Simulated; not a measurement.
**V_Sr-H in SrO (Fm-3m), charge 0**

One charge state (0) of a complex in SrO (Fm-3m), run in a cell of 54 host atoms with 1 Sr taken out and 1 H put in.

Method: plane-wave PAW DFT, r2SCAN; relaxation and single points of a defect supercell.

### Step 1. Set-up

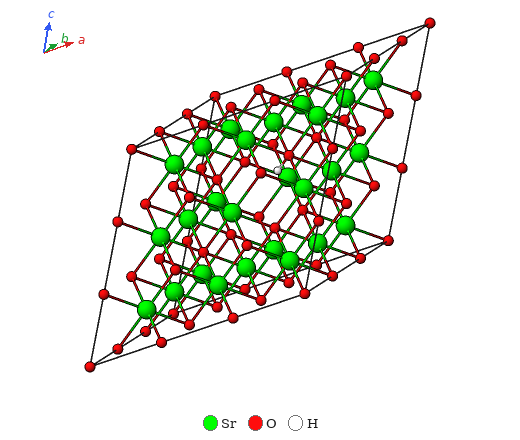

Start, viewed slightly off an axis; strontium green, oxygen red, hydrogen white. Bonds to atoms that aren't drawn are left out. Some periodic images of atoms are drawn too.

The cell holds 54 atoms: 26 Sr, 27 O and 1 H. Its edges and angles: a = 10.947 Å, b = 10.947 Å, c = 10.947 Å, α = 60.0°, β = 60.0°, γ = 60.0°. It derives from SrO (space group Fm-3m). Nearest the centre at fractional (0.500, 0.500, 0.500): H54 at 1.58 Å, O29 at 2.58 Å, O47 at 2.58 Å, O45 at 2.58 Å, O35 at 2.58 Å, O51 at 2.58 Å, O33 at 2.58 Å, Sr11 at 3.65 Å.

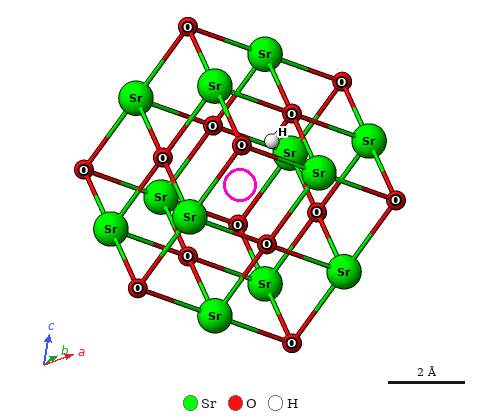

The atoms within 5 Å of the centre. A ring marks the centre wherever it is empty.

Structure file:

```xyz
54
Lattice="0.0000 7.7404 7.7404 7.7404 0.0000 7.7404 7.7404 7.7404 0.0000" Properties=species:S:1:pos:R:3 pbc="T T T"
Sr    2.5801    2.5801    2.5801
O     0.0000    0.0000    0.0000
Sr    5.1603    5.1603    2.5801
O     2.5801    2.5801    0.0000
Sr    7.7404    7.7404    2.5801
O     5.1603    5.1603    0.0000
Sr    5.1603    2.5801    5.1603
O     2.5801    0.0000    2.5801
Sr    7.7404    5.1603    5.1603
O     5.1603    2.5801    2.5801
Sr   10.3205    7.7404    5.1603
O     7.7404    5.1603    2.5801
Sr    7.7404    2.5801    7.7404
O     5.1603    0.0000    5.1603
Sr   10.3205    5.1603    7.7404
O     7.7404    2.5801    5.1603
Sr   12.9007    7.7404    7.7404
O    10.3205    5.1603    5.1603
Sr    2.5801    5.1603    5.1603
O     0.0000    2.5801    2.5801
Sr    5.1603    7.7404    5.1603
O     2.5801    5.1603    2.5801
Sr    7.7404   10.3205    5.1603
O     5.1603    7.7404    2.5801
Sr    5.1603    5.1603    7.7404
O     2.5801    2.5801    5.1603
O     5.1603    5.1603    5.1603
Sr   10.3205   10.3205    7.7404
O     7.7404    7.7404    5.1603
Sr    7.7404    5.1603   10.3205
O     5.1603    2.5801    7.7404
Sr   10.3205    7.7404   10.3205
O     7.7404    5.1603    7.7404
Sr   12.9007   10.3205   10.3205
O    10.3205    7.7404    7.7404
Sr    2.5801    7.7404    7.7404
O     0.0000    5.1603    5.1603
Sr    5.1603   10.3205    7.7404
O     2.5801    7.7404    5.1603
Sr    7.7404   12.9007    7.7404
O     5.1603   10.3205    5.1603
Sr    5.1603    7.7404   10.3205
O     2.5801    5.1603    7.7404
Sr    7.7404   10.3205   10.3205
O     5.1603    7.7404    7.7404
Sr   10.3205   12.9007   10.3205
O     7.7404   10.3205    7.7404
Sr    7.7404    7.7404   12.9007
O     5.1603    5.1603   10.3205
Sr   10.3205   10.3205   12.9007
O     7.7404    7.7404   10.3205
Sr   12.9007   12.9007   12.9007
O    10.3205   10.3205   10.3205
H     7.7404    9.3220    7.7404
```

The host's dielectric constants go in as inputs: 3.86 for the electrons alone, 21.43 with the ions, computed on the host (DFPT, PBEsol, on the r2SCAN cell), and a cell off the functional's own equilibrium shifts the ionic part.

The cell's shortest repeat is 10.9 Å.

Spin is on, and the cell's moment is fixed at 1 μB.

### Step 2. Relaxation, r2SCAN

Each atom starts 0.05 Å or so off its site in a random direction: a symmetric start keeps its symmetry, and would miss off-centre moves and Jahn–Teller distortions. Forces are taken at one point at (¼, ¼, ¼). The electron count is odd, so at least one spin is unpaired; this run locks the moment at 1 μB.

q0_M1.relax/input.yaml

```yaml
crystal:
  lattice:
    - [0.0, 2.58013597, 2.58013597]
    - [2.58013597, 0.0, 2.58013597]
    - [2.58013597, 2.58013597, 0.0]
  atoms:
    - { symbol: Sr, position: [0.5, 0.5, 0.5] }
    - { symbol: O, position: [0.0, 0.0, 0.0] }
  supercell: [3, 3, 3]
  defects:
    - { vacancy: 26 }
    - { interstitial: { symbol: H, position: [0.602162, 0.397838, 0.602162] } }
basis:
  ecutwfc: 500
  xc_grid: 2
hamiltonian:
  xc: r2scan
  pseudopotentials: { kind: paw, paw: { folder: soft_1 } }
kpoints:
  mp_grid: { grid: [1, 1, 1], shift: [0.25, 0.25, 0.25] }
magnetization:
  spin_polarized: true
  initial_magnetization: 1
  spin_locking: { lock_magnetization: hard }
scf:
  occupations: { method: fixed }
  max_iter: 100
output:
  forces: true
  charged_corrections:
    epsilon: 3.86
    static_epsilon: 21.43
    defect_position: [0.5, 0.5, 0.5]
relax:
  f_tol: 0.02
  max_steps: 80
  random_displacement: { amplitude: 0.05, seed: 5208 }
checkpoint:
  write: "../q0_M1.relax.run"
  compress: false
  write_wavefunctions: true
  write_every: 100000
```

Run with:

```sh
$ dft run input.yaml --threads 8 --pin off --max-ram 15073MiB --backend cpu --events-out ev --progress --plain --runs-dir out
```

Numbers of over 12 decimals in the logs are rounded to 6 here.

Log:

```text
[... repeated set-up lines and file paths are left out, and long positions are rounded to six places ...]
Warning: This run holds its total moment fixed (magnetization.spin_locking.lock_magnetization: hard) and mixes its density by anderson or broyden (scf.mixing.algorithm, typed or taken by auto). [...]
Engine: dft, aarch64-unknown-linux-gnu
Pseudopotentials: kind: paw
Pseudopotential: Sr, paw, valence charge 10, recommended cutoff 500 eV (meta_gga), soft_1/Sr.paw
Pseudopotential: O, paw, valence charge 6, recommended cutoff 500 eV (meta_gga), soft_1/O.paw
Pseudopotential: H, paw, valence charge 1, recommended cutoff 500 eV (meta_gga), soft_1/H.paw
Functional definition: r2SCAN
  parameter k0 = 0.174
  parameter k1 = 0.065
  parameter a1 = 4.9479
  exchange = r2scan_x(k0 = k0, k1 = k1, a1 = a1)
  correlation = r2scan_c
Crystal: 54 atoms, lattice volume = 927.516 Å³
Basis set: ecut = 500 eV, 23505 PW (Γ), exchange–correlation on 160×160×160 points (8 copies of the dense FFT grid, shifted against one another)
Bands: 266, of which v1, the nominal top of the filled ones, is band 212 counted from 1 (211 counted from 0)
Symmetry: 1 space group operations
k-points: 1
Non-local potential: Sr, projectors of the file, l = 0: 3, l = 1: 2, l = 2: 2
Non-local potential: O, projectors of the file, l = 0: 2, l = 1: 2, l = 2: 1
Non-local potential: H, projectors of the file, l = 0: 2, l = 1: 1
PAW form: soft (Blöchl's): semilocal exchange-correlation on the pseudo side does not see the compensation charge
PAW frozen core: Sr, regenerated for the run's functional (the file was generated under x = pbe(κ = 0.804, μ = 0.219515), c = pbe(β = 0.066725))
PAW frozen core: O, regenerated for the run's functional (the file was generated under x = pbe(κ = 0.804, μ = 0.219515), c = pbe(β = 0.066725))
PAW one-centre angular grid: Sr, 302 points (default); XC on 160 Gauss nodes
PAW one-centre angular grid: O, 302 points (default); XC on 160 Gauss nodes
PAW one-centre angular grid: H, 302 points (default); XC on 160 Gauss nodes
Initial density: superposition of atomic densities (chi_scale 0.1, normalization cell, long waves kept (reshape's long-wave potential 0.27 eV rms))
Starting moments: Σ|m| = 1 μB on 54 of 54 sites
Initial wavefunctions: pseudopotential atomic-orbital guess
Functional: x = r2scan, c = r2scan; τ floored in thin density (d = 2e-4 eV/Å³)
SCF iter   1: F=—  HF=-107888.449982 eV  |F-HF|=—  |Δ(HF+E_count)|=         —  Δρ=3.99e-2 (↑3.67e-2 ↓3.99e-2)  dr2=5.28e1  dr2_τ=5.18e-1  dr2_m=2.31e-1  M=1.000 μB ∫|m|=1.109 μB  β_m=1.20  ethr=3.10e-3  ⟨swp⟩=18.0  Hψ=3196  notcnv=0  defer=102
preconditioner: auto → Resta (q_TF=auto, 2.394 Å⁻¹)  ε∞=3.1  [insulator: Δε(μ)=0.146 eV  Ē_g=16.100 eV  n_scr=180 (ndim 8)  ℏωp=23.5 eV  f_vac=0.001  ε∞_Penn≈3.1]
[...]
SCF iter   5: F=—  HF=-107884.658701 eV  |F-HF|=—  |Δ(HF+E_count)|=   7.37e-1  Δρ=2.17e-2 (↑5.27e-3 ↓2.17e-2)  dr2=6.09e0  dr2_τ=1.39e-1  dr2_m=9.90e-1  M=1.000 μB ∫|m|=1.382 μB  β_m=1.20  ethr=1.46e-3  ⟨swp⟩=6.5  Hψ=1076  notcnv=0  defer=104  κ⁻¹=4.7e-3(r=4)
SCF iter   6: F=—  HF=-107884.717284 eV  |F-HF|=—  |Δ(HF+E_count)|=   5.86e-2  Δρ=1.51e-2 (↑3.61e-3 ↓1.51e-2)  dr2=3.24e0  dr2_τ=5.67e-2  dr2_m=4.55e-1  M=1.000 μB ∫|m|=1.302 μB  β_m=1.20  ethr=1.44e-3  ⟨swp⟩=2.0  Hψ=832  notcnv=0  defer=104  κ⁻¹=4.4e-3(r=5)
SCF iter   7: F=—  HF=-107884.655128 eV  |F-HF|=—  |Δ(HF+E_count)|=   6.22e-2  Δρ=9.70e-3 (↑1.92e-3 ↓9.70e-3)  dr2=1.43e0  dr2_τ=1.87e-2  dr2_m=1.86e-1  M=1.000 μB ∫|m|=1.277 μB  β_m=1.20  ethr=7.67e-4  ⟨swp⟩=4.0  Hψ=739  notcnv=0  defer=104  κ⁻¹=2.7e-3(r=6)
SCF iter   8: F=—  HF=-107884.606851 eV  |F-HF|=—  |Δ(HF+E_count)|=   4.83e-2  Δρ=7.33e-3 (↑1.63e-3 ↓7.33e-3)  dr2=8.91e-1  dr2_τ=1.06e-2  dr2_m=1.02e-1  M=1.000 μB ∫|m|=1.259 μB  β_m=1.20  ethr=3.37e-4  ⟨swp⟩=3.0  Hψ=574  notcnv=0  defer=105  κ⁻¹=5.9e-4(r=7)
SCF iter   9: F=—  HF=-107884.557706 eV  |F-HF|=—  |Δ(HF+E_count)|=   4.91e-2  Δρ=7.81e-3 (↑1.27e-3 ↓7.81e-3)  dr2=8.48e-1  dr2_τ=1.33e-2  dr2_m=1.24e-1  M=1.000 μB ∫|m|=1.259 μB  β_m=1.20  ethr=2.11e-4  ⟨swp⟩=4.5  Hψ=506  notcnv=0  defer=105  κ⁻¹=4.6e-4(r=8)
[...]
SCF iter  94: F=—  HF=-107884.570813 eV  |F-HF|=—  |Δ(HF+E_count)|=   1.83e-4  Δρ=4.36e-3 (↑5.01e-5 ↓4.36e-3)  dr2=2.70e-1  dr2_τ=3.81e-3  dr2_m=4.06e-2  M=1.000 μB ∫|m|=1.239 μB  β_m=1.20  ethr=1.77e-5  ⟨swp⟩=1.0  Hψ=432  notcnv=0  defer=102  κ⁻¹=2.6e-8(r=8)
SCF iter  95: F=—  HF=-107884.569991 eV  |F-HF|=—  |Δ(HF+E_count)|=   8.22e-4  Δρ=7.13e-3 (↑5.59e-5 ↓7.13e-3)  dr2=7.13e-1  dr2_τ=1.01e-2  dr2_m=1.08e-1  M=1.000 μB ∫|m|=1.255 μB  β_m=1.20  ethr=1.77e-5  ⟨swp⟩=1.0  Hψ=432  notcnv=0  defer=102  κ⁻¹=3.1e-8(r=8)
SCF iter  96: F=—  HF=-107884.569368 eV  |F-HF|=—  |Δ(HF+E_count)|=   6.23e-4  Δρ=4.17e-3 (↑2.26e-5 ↓4.17e-3)  dr2=2.45e-1  dr2_τ=3.47e-3  dr2_m=3.72e-2  M=1.000 μB ∫|m|=1.237 μB  β_m=1.20  ethr=1.77e-5  ⟨swp⟩=1.0  Hψ=432  notcnv=0  defer=102  κ⁻¹=4.1e-8(r=8)
SCF iter  97: F=—  HF=-107884.575002 eV  |F-HF|=—  |Δ(HF+E_count)|=   5.63e-3  Δρ=1.24e-2 (↑2.86e-5 ↓1.24e-2)  dr2=2.22e0  dr2_τ=3.10e-2  dr2_m=3.25e-1  M=1.000 μB ∫|m|=1.283 μB  β_m=1.20  ethr=1.77e-5  ⟨swp⟩=1.5  Hψ=433  notcnv=0  defer=102  κ⁻¹=1.5e-7(r=8)
SCF iter  98: F=—  HF=-107884.575131 eV  |F-HF|=—  |Δ(HF+E_count)|=   1.29e-4  Δρ=1.23e-2 (↑1.35e-5 ↓1.23e-2)  dr2=2.20e0  dr2_τ=3.07e-2  dr2_m=3.23e-1  M=1.000 μB ∫|m|=1.283 μB  β_m=1.20  ethr=1.77e-5  ⟨swp⟩=2.0  Hψ=974  notcnv=0  κ⁻¹=1.5e-7(r=8)
SCF iter  99: F=—  HF=-107884.570438 eV  |F-HF|=—  |Δ(HF+E_count)|=   4.69e-3  Δρ=3.94e-3 (↑1.65e-5 ↓3.94e-3)  dr2=2.04e-1  dr2_τ=3.03e-3  dr2_m=3.31e-2  M=1.000 μB ∫|m|=1.229 μB  β_m=1.20  ethr=1.77e-5  ⟨swp⟩=1.0  Hψ=972  notcnv=0  κ⁻¹=1.5e-7(r=8)
SCF iter 100: F=—  HF=-107884.570420 eV  |F-HF|=—  |Δ(HF+E_count)|=   1.81e-5  Δρ=4.93e-3 (↑1.45e-5 ↓4.93e-3)  dr2=3.27e-1  dr2_τ=4.79e-3  dr2_m=5.18e-2  M=1.000 μB ∫|m|=1.238 μB  β_m=1.20  ethr=1.77e-5  ⟨swp⟩=1.0  Hψ=972  notcnv=0  κ⁻¹=3.0e-8(r=8)
Error: did not converge after 100 iterations: dr2 = 3.27e-1 (threshold 1.00e-5), under the density mixer `broyden`, which `scf.mixing.algorithm: auto` chose by the deck's other keys (type `scf.mixing.algorithm: broyden` to keep it); [...]
```

Wall time 2.2 min (8 threads of Arm Neoverse V2, shared host); peak memory 3.2 GiB.

Reading the cycles: dr2 is the Hartree energy of the density residual (eV), the measure of convergence; HF is the Harris–Foulkes estimate of the energy, which meets the free energy F at convergence.

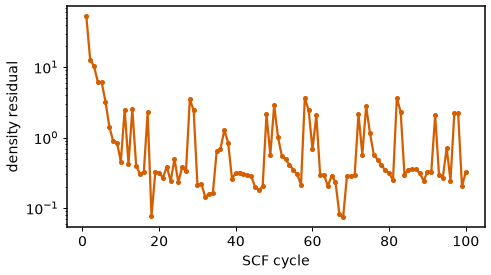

Residual by cycle in this run.

No converged result was reached; the numbers in the log don't describe the system.

After 100 cycles the residual stands at 0.33, against 1.0 at cycle 51 and a least value of 0.075. The cap of 100 cycles in the input ended the loop.

The program's message: “Error: did not converge after 100 iterations: dr2 = 3.27e-1 (threshold 1.00e-5), under the density mixer `broyden`, which `scf.mixing.algorithm: auto` chose by the deck's other keys (type `scf.mixing. …”

[end of part 1 of 2]

[Logs are printed without paths, hosts, clocks, repeated set-up lines and the standing remarks that a program may print on its own settings, such as how far it seeks lower states.]

[Hosts, paths, dates, database ids (printed as entryN), source tags and the programs' standing remarks are cut or masked in the printed files.]

[A defect's name tells the site on which it was built; relaxed atoms can leave that site.]

[For some hosts the program warned that the k-mesh of the response run may be too coarse for force constants and the static dielectric constant; such warnings are not shown here.]
